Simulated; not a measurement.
# V_S-Sb_Al (−1) in a 56-atom cell of SrAl2S4 (Cccm), part 2 of 2

How does the lattice of SrAl2S4 (Cccm) respond to V_S-Sb_Al at charge −1, and which states lie at the filling edge? The model is a cell of 56 host atoms with 1 site emptied and Sb put on another atom's site.

Plane-wave PAW DFT, PBEsol; relaxation and single points of a defect supercell at fixed charge in a uniform background.

So far: Set-up; Relaxation, PBEsol.

## Step 2: Relaxation, PBEsol (continued)

Level of this step: plane-wave PAW DFT, PBEsol; relaxation of all atoms of a defect supercell at fixed charge in a uniform background.

The steps of the relaxation:

```csv
step,energy less that of the first step (eV),largest force component (eV/Å)
1,0.0000,4.4166
2,-2.6883,2.5806
3,-3.5651,1.4907
4,-4.0290,0.6031
5,-4.3224,0.5530
6,-4.5108,0.4299
7,-4.6656,0.4557
8,-4.7554,0.1923
9,-4.7981,0.1167
10,-4.8037,0.3024
11,-4.8207,0.1230
12,-4.8232,0.0520
13,-4.8240,0.0121
```

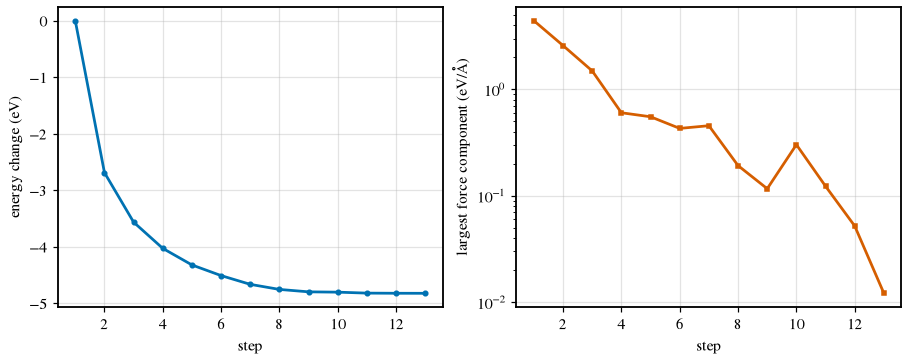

Energy and largest force along the relaxation.

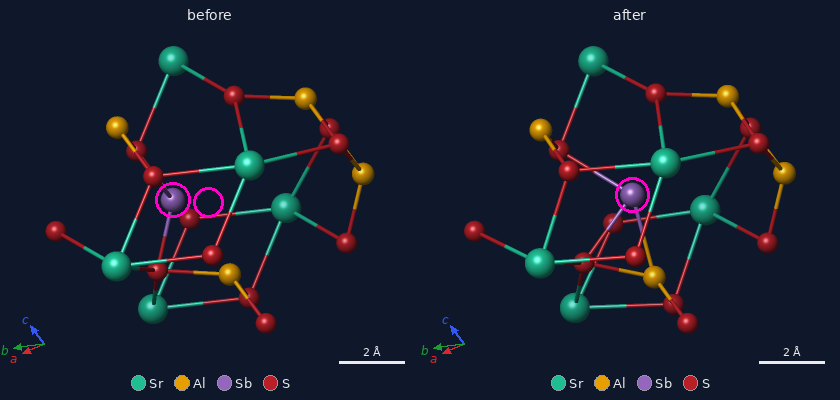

Before and after: the atoms that start within 5 Å of the centre. Sb14, which moves most, is ringed if it is among them. A ring with no atom in it marks the empty centre.

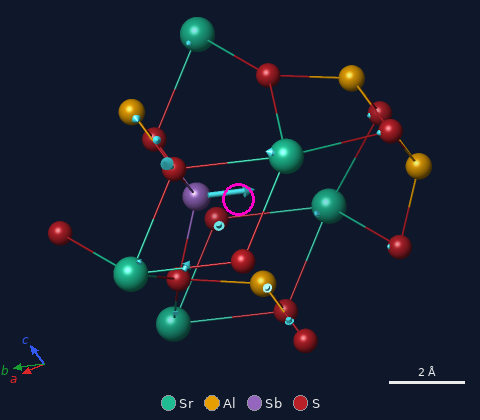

Displacements in the relaxation from the typed sites near the centre, scaled, the mean shift taken out; the longest in the cell stands for 1.21 Å. A ring marks the centre wherever it is empty.

The atoms that moved most (Å, from the sites as typed, ahead of the random displacement, the mean shift of all atoms taken out):

```csv
atom,dx,dy,dz,length
Sb14,-0.643,0.157,-1.011,1.209
S30,0.354,-0.533,0.050,0.642
Al16,-0.124,0.501,0.062,0.520
S32,-0.199,0.235,0.054,0.313
S48,0.090,0.088,-0.270,0.298
Al12,-0.147,0.199,-0.008,0.248
S28,-0.210,0.106,0.061,0.243
Al9,-0.088,-0.216,0.006,0.233
```

The largest force component ends at 0.0121 eV/Å, within the tolerance of 0.03 eV/Å. The energy fell by 4.82 eV, counted from the randomly displaced start.

The atoms nearest to the centre after the run:

```csv
atom,distance (Å)
Sb14,0.294
S48,2.375
Al12,2.494
S25,2.872
Sr6,3.304
S49,3.487
S30,3.495
S26,3.728
Al9,3.741
```

Among the bonds that opened: S30–Sb14 2.29 to 3.62 Å.

## Step 3: Single point on the relaxed structure

This run also reports how far each state near the gap is spread, and the spin density at the nuclei.

qm1_M1.point/input.yaml

```yaml
crystal:
  checkpoint: "../qm1_M1.relax.run"
  host: checkpoint
total_charge: -1
basis:
  ecutwfc: 420
  xc_grid: 2
hamiltonian:
  xc: pbesol
kpoints:
  mp_grid: { grid: [1, 1, 1], shift: [0.25, 0.25, 0.25] }
magnetization:
  spin_polarized: true
  initial_magnetization: 1
  spin_locking: { lock_magnetization: hard }
scf:
  occupations: { method: fixed }
  max_iter: 80
output:
  forces: true
  eigenvalues: true
  charged_corrections:
    epsilon: [5.15, 4.65, 4.64]
    static_epsilon: [9.32, 8.46, 7.92]
    defect_position: [0.40014, 0.519295, 0.855177]
  eigenstates: { localisation: true }
  populations: true
  efg: {}
checkpoint:
  read: "../qm1_M1.relax.run"
  write: "../qm1_M1.point.run"
  compress: false
  write_wavefunctions: false
  write_every: 100000
```

Launch:

```
> dft run input.yaml --threads 4 --pin off --max-ram 6594MiB --backend cpu --events-out ev --progress --plain --runs-dir out
```

Numbers of over 12 decimals in the logs are rounded to 6 here.

Log:

```text
[...]
crystal.checkpoint: the structure is that of <dir>, a `relax` run, at its step 13: its result, under pbesol at a charge of -1 e; 55 atoms read, 0 with a starting moment; crystal.structure_sha256 for this input is
Sr, Sb: output.efg is read without spin–orbit coupling, which moves field gradients at and beside such atoms by some per cent and up to a factor of two; PAW files take it under magnetization.noncollinear and magnetization.spin_orbit
[...]
Crystal: 55 atoms, lattice volume = 1277.713 Å³
Basis set: ecut = 420 eV, 24919 PW (Γ), exchange–correlation on 200×162×160 points (8 copies of the dense FFT grid, shifted against one another)
Bands: 219, of which v1, the nominal top of the filled ones, is band 164 counted from 1 (163 counted from 0)
Symmetry: 1 space group operations
[...]
k-points: 1
[...]
Stability of the state it starts from, as read at its close in the collinear treatment: not read negative (Ritz values of 1 − χ₀K, real part plus size of imaginary part, from 1.1 to 1.7, by its mixing steps under no symmetry); [...]
Starting moments: Σ|m| = 1 μB on 55 of 55 sites; this step starts from the density that it was given
[...]
SCF iter   1: F=—  HF=-69716.349074 eV  |F-HF|=—  |Δ(HF+E_count)|=         —  Δρ=4.64e-7 (↑4.58e-7 ↓4.64e-7)  dr2=1.80e-8  dr2_m=9.84e-11  M=1.000 μB ∫|m|=1.072 μB  β_m=0.30  ethr=1.74e-11  ⟨swp⟩=4.0  Hψ=1056  notcnv=0
[...]
SCF iter   2: F=-69716.349074 eV  HF=-69716.349074 eV  |F-HF|=7.73e-9  |Δ(HF+E_count)|=   3.65e-9  Δρ=3.41e-7 (↑3.39e-7 ↓3.41e-7)  dr2=9.43e-9  dr2_m=6.07e-11  M=1.000 μB ∫|m|=1.072 μB  ethr=5.51e-12  ⟨swp⟩=3.0  Hψ=765  notcnv=0
SCF 1 converged in 2 iterations: F = -69716.349074 eV  dr2 = 9.43e-9
[...]
SCF converged after 2 iterations
[...]
Magnetization: 1.0000 μB (164.0000 up, 163.0000 down)
Absolute magnetization: 1.0763 μB (∫|ρ↑−ρ↓|, with the PAW one-centre terms)
[...]
Per-site moments (μB) at R_I (Å): [(0.00661235, 1.254238), (2.734416822168171e-5, 1.233235), (0.00214592, 1.233677), [... 52 left out ...]
Free energy (F): -69716.349074 eV
[...]
Internal energy: -69716.349074 eV  (E = F + TS)
E sigma→0 (E₀):  -69716.349074 eV
Fermi energy:    6.155672 (↑ 6.155672, ↓ 5.755753) eV
[...]
--- Forces (eV/Å), atoms counted from 1 ---
  atom   1  Sr     0.00149778     0.00140119     0.00369442
  atom   2  Sr    -0.00133608    -0.00248040     0.00284539
  [... 3 atoms left out ...]
  atom   6  Sr    -0.00222953    -0.00108283    -0.00101037
  [... 1 atom left out ...]
  atom   8  Sr     0.00106135     0.00086071     0.00101850
  atom   9  Al     0.00647827     0.00739860     0.00026757
  [... 2 atoms left out ...]
  atom  12  Al     0.00352047    -0.00639546     0.00300793
  [... 1 atom left out ...]
  atom  14  Sb     0.01179682     0.00226336    -0.00719597
  [... 10 atoms left out ...]
  atom  25  S     -0.00430098    -0.00527908    -0.00124582
  atom  26  S     -0.00238221    -0.00207922    -0.00036267
  [... 3 atoms left out ...]
  atom  30  S      0.00032351     0.00542114     0.00023726
  [... 17 atoms left out ...]
  atom  48  S     -0.00716089     0.00266863     0.00870299
  atom  49  S     -0.00142221    -0.00045936     0.00040985
  [... 6 atoms left out ...]
  max |Σ_I F_I| component: 8.59e-6 eV/Å
--- PAW observables at the nuclei: V_zz in 10²¹ V/m², potentials from the cell's mean, atoms counted from 1 ---
  [... 10 lines on atoms farther from the defect left out ...]
  atom   6  Sr V_zz =    +4.598492   η = 0.2759   by run symmetry: allowed
            electrostatic potential = -5506.417404 V   contact ρ = 400381.069209 e/Å³   contact ρ_s (e/Å³): all electrons +0.143410, valence +0.143038
  [... 2 lines on atoms farther from the defect left out ...]
  atom   8  Sr V_zz =    +3.297888   η = 0.7953   by run symmetry: allowed
[...]
atom   9  Al V_zz =    +1.656705   η = 0.8993   by run symmetry: allowed
[...]
atom  12  Al V_zz =    -1.638360   η = 0.9542   by run symmetry: allowed
[...]
atom  14  Sb V_zz =   -58.818708   η = 0.5739   by run symmetry: allowed
[...]
atom  25  S  V_zz =    -7.768476   η = 0.6456   by run symmetry: allowed
[...]
atom  26  S  V_zz =    -5.128828   η = 0.6174   by run symmetry: allowed
[...]
atom  30  S  V_zz =    +6.888006   η = 0.0738   by run symmetry: allowed
[...]
atom  48  S  V_zz =   +10.957614   η = 0.7082   by run symmetry: allowed
[...]
atom  49  S  V_zz =    -5.479203   η = 0.5169   by run symmetry: allowed
[...]
F Makov-Payne    = n/a  (the rows are of the electrons' constant alone; dft place-levels tells what screens the charge)
[...]
--- Band table (eV) ---
[...]
--- Löwdin populations: 55 sites ---
  site symbol       q [e]    m [muB]
     0     Sr      8.3265     0.0011
     1     Sr      8.3362     0.0003
  [... 3 atoms left out ...]
     5     Sr      8.3336     0.0042
  [... 1 atom left out ...]
     7     Sr      8.3363     0.0027
     8     Al      2.5001     0.0054
  [... 2 atoms left out ...]
    11     Al      2.7064     0.1569
  [... 1 atom left out ...]
    13     Sb     15.0035     0.4520
  [... 10 atoms left out ...]
    24      S      6.6399     0.1594
    25      S      6.5779     0.0063
  [... 3 atoms left out ...]
    29      S      6.6754     0.0039
  [... 17 atoms left out ...]
    47      S      6.5525     0.0587
    48      S      6.5676     0.0014
  [... 6 atoms left out ...]
  spilling = 0.012390 (of n_electrons = 327.000000)
```

It took 28 s on 4 threads of Arm Neoverse V2, shared host; peak memory 3 GiB; 1.8 min of CPU time.

From eigenstates.tsv, first k-point; energies on the run's zero. The participation number counts the atoms that a state is spread over, of 55; bands count from 0.

```csv
spin,band,energy (eV),occupation,participation,largest share on,share
down,157,4.313,1.00,11.8,S30,0.24
down,158,4.348,1.00,17.1,S32,0.12
down,159,4.422,1.00,13.3,S25,0.18
down,160,4.463,1.00,13.2,S25,0.15
down,161,4.586,1.00,10.7,S30,0.21
down,162,5.756,1.00,5.1,Sb14,0.41
down,163,6.667,0.00,5.4,Sb14,0.37
down,164,7.674,0.00,6.6,Sb14,0.33
down,165,8.433,0.00,41.4,Sr3,0.06
down,166,8.470,0.00,42.8,Al16,0.05
down,167,8.524,0.00,35.5,Al24,0.06
up,158,4.342,1.00,17.3,S30,0.12
up,159,4.399,1.00,13.5,S25,0.21
up,160,4.444,1.00,13.1,S30,0.17
up,161,4.561,1.00,11.1,S30,0.21
up,162,5.600,1.00,5.1,Sb14,0.41
up,163,6.156,1.00,5.6,Sb14,0.35
up,164,7.566,0.00,6.2,Sb14,0.34
up,165,8.414,0.00,41.6,Sr3,0.05
up,166,8.454,0.00,42.7,Al16,0.06
up,167,8.516,0.00,35.3,Al24,0.06
up,168,8.601,0.00,46.9,Sr6,0.04
```

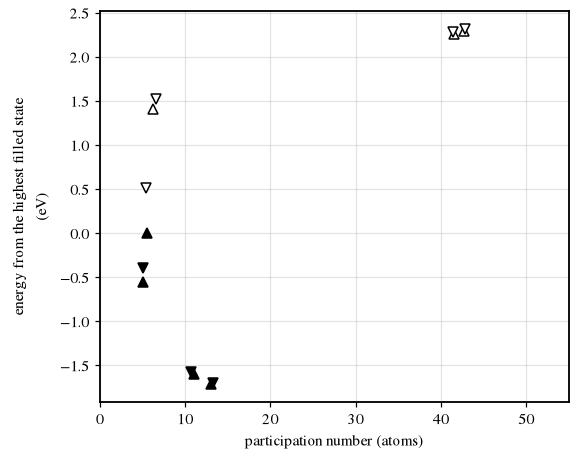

States next to the filling edge at the first k-point: energy against spread. Filled marks are occupied, open marks empty; triangles up and down are the spins.

Under PBEsol at one point at (¼, ¼, ¼), the highest filled state is spin up, spread over 6 of 55 atoms, and the lowest empty one, 0.51 eV above it, is spin down, spread over 5 of 55 atoms.

Valence electrons by atom (Löwdin), nearest atoms first, with the excess over far atoms of the same element, which can also hold differences between inequivalent host sites (the log counts sites from 0):

```csv
atom,distance from the centre (Å),electrons,excess
Sb14,0.29,15.003,-
S48,2.37,6.552,-0.024
Al12,2.49,2.706,0.242
S25,2.87,6.640,0.063
Sr6,3.30,8.334,0.013
S49,3.49,6.568,-0.009
S30,3.50,6.675,0.099
S26,3.73,6.578,0.001
```

The largest moments in the atoms' spheres: Sb14 0.15, S25 0.09, Al12 0.04, S48 0.03, S31 0.02, Sr1 0.01 μB.

Isotropic hyperfine couplings from the contact spin densities (Fermi contact term with core polarisation, no dipolar part), the largest:

```csv
atom,isotope,distance from the centre (Å),contact spin density (e/Å³),A (MHz)
Sb14,121Sb,0.29,4.45,710.0
Al12,27Al,2.49,1.04,179.6
S25,33S,2.87,1.04,52.9
Al10,27Al,5.51,0.0746,12.9
Al24,27Al,6.14,0.0682,11.8
Al19,27Al,5.76,0.0465,8.0
S29,33S,6.16,0.154,7.8
S48,33S,2.37,0.151,7.7
S31,33S,4.22,0.142,7.2
Al16,27Al,5.91,0.0375,6.5
```

From the caveats of place-levels on the PBEsol run of this state at one point at (¼, ¼, ¼), each cut to its opening words:

- charge −1 (1 μB): how wide its charge is, is not read beside other atoms or cores, and a band state would take no correction
- charge −1 (1 μB): its displacements don't fall off away from the defect: farther atoms stand 0.054 Å off the host's places

## Step 4: Summary of results

```yaml
charge: −1
total_moment: 1.00 μB, locked in the input
energy_gained_in_the_first_finished_relaxation_of_this_state_as_set_up: 4.82 eV, from the randomly displaced start
largest_displacement_from_the_ideal_sites: 1.21 Å
atoms_nearest_to_the_centre: Sb 0.29, S 2.37, Al 2.49, S 2.87, Sr 3.30, S 3.49, S 3.50 Å
correction_by_place_levels_image_charge_and_alignment_pbesol: 0.16 eV
highest_filled_state_at_the_first_k_point: spin up, spread over 6 of 55 atoms
lowest_empty_state_at_the_first_k_point: 0.51 eV above it, spin down, spread over 5 of 55 atoms
largest_contact_hyperfine_coupling: 710 MHz (121Sb, Sb14)
```

At charge −1 the cell relaxes by 4.82 eV from its start (a figure that depends in part on that start) in its first finished relaxation; after the last one (PBEsol) atoms stand up to 1.21 Å from the ideal sites; at the first k-point the highest filled state is spread over 6 of 55 atoms and the lowest empty one lies 0.51 eV above it. place-levels (PBEsol) holds charge −1 at 1 μB, and puts (0/−1) at 2.04 eV above the valence top, with a gap of 3.80 eV. The energy fell by 4.824 eV from the randomly displaced start; against the sites as typed, Sb14 ends farthest off, by 1.21 Å, once the mean shift is taken out. What this leaves open: one k-point off the zone centre stands for the whole zone; PBEsol makes the gap too small and tends to spread out bound carriers; spin–orbit coupling, which can matter with heavy atoms, is left out.

[Logs are printed without paths, hosts, clocks, repeated set-up lines and the standing remarks that a program may print on its own settings, such as how far it seeks lower states.]

[Hosts, paths, dates, database ids (printed as entryN), source tags and the programs' standing remarks are cut or masked in the printed files.]

[A defect's name tells the site on which it was built; relaxed atoms can leave that site.]

[For some hosts the program warned that the k-mesh of the response run may be too coarse for force constants and the static dielectric constant; such warnings are not shown here.]
